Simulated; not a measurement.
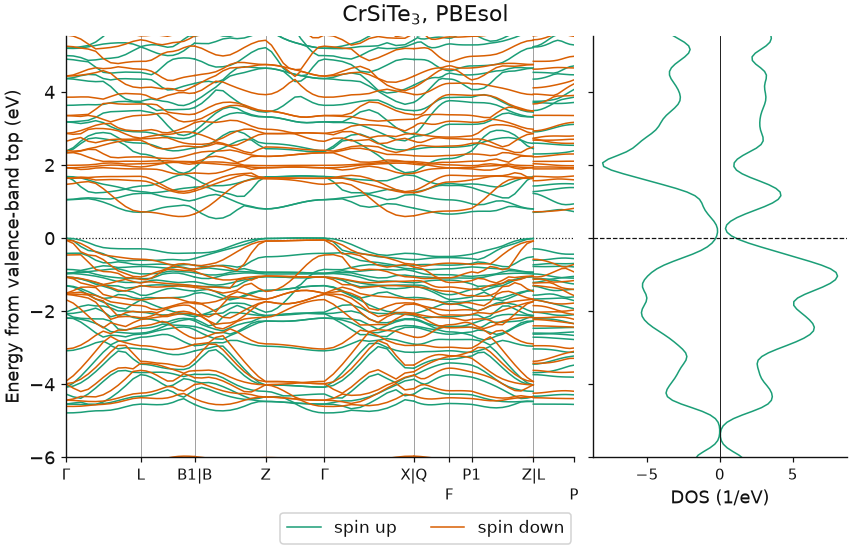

Band structure and density of states. Energies are counted from the top of the valence band. Spin-down states are drawn negative. The DOS curve is built from the levels of the k mesh with Gaussians 0.55 eV wide, which also blur the band edges; ripples of that width can come from the mesh.

**What lattice type does the k path imply?**

A rhombohedral lattice: the path Γ–L–B1|B–Z–Γ–X|Q–F–P1–Z|L–P runs through the special points of its Brillouin zone.

System: CrSiTe₃, space group R-3, 10 atoms in the primitive cell.

Space group R-3:H (No. 148). a = 6.831 Å, b = 6.831 Å, c = 21.773 Å, α = 90.00°, β = 90.00°, γ = 120.00°
| atom | site | symmetry | x | y | z |
| --- | --- | --- | --- | --- | --- |
| Te | 18f | 1 | 0.0250 | 0.6936 | 0.2538 |
| Cr | 6c | 3. | 0.3333 | 0.6667 | 0.0005 |
| Si | 6c | 3. | 0.6667 | 0.3333 | 0.2811 |

PBEsol, built-in PAW, collinear spin, ferromagnetic start, no spin-orbit coupling, 5×5×5 k mesh, 420 eV cutoff, Fermi-Dirac smearing of 0.05 eV.

**Is there a gap? Give its size, its kind and where the band edges lie.**

A semiconductor. The gap along this path is 0.53 eV and indirect, from the valence-band top between Z and Γ to the conduction-band bottom between B and Z; the smallest direct gap within one spin is 0.81 eV, at Z. The top filled level has spin up and the bottom empty one spin up.

**What do the unequal spin channels mean for the moment?**

The two spin channels differ: the cell has a net moment of 6.0 μB, with spin up in the majority.

The run ends ferromagnetic, with 6.00 μB a cell. Spin-orbit coupling is left out, which matters for Te. The magnetic state is the one that this start led to; another may lie lower. The PAW data sets were made with another functional. LDA, GGA and most meta-GGA functionals understate gaps. The cell is a database's computed one. In reduced coordinates of the cell that was run, L is (0.5, 0, 0), B1 is (0.5, 0.216, −0.216), B is (0.784, 0.5, 0.216), Z is (0.5, 0.5, 0.5), X is (0.358, 0, −0.358), Q is (0.642, 0.358, 0), F is (0.5, 0.5, 0), P1 is (0.642, 0.642, 0.216) and P is (0.784, 0.358, 0.358).

Time and hardware: the PBEsol band structure behind this (10 atoms in its input) took 1.9 min (wall time) on 4 threads of Arm Neoverse V2, with a peak memory of 2.5 GiB. The command was `dft run input.yaml --threads 4 --pin off --max-ram 11264MiB --backend cpu --events-out ev --progress --plain --runs-dir out`. The host was shared with other jobs. The program was a development build.
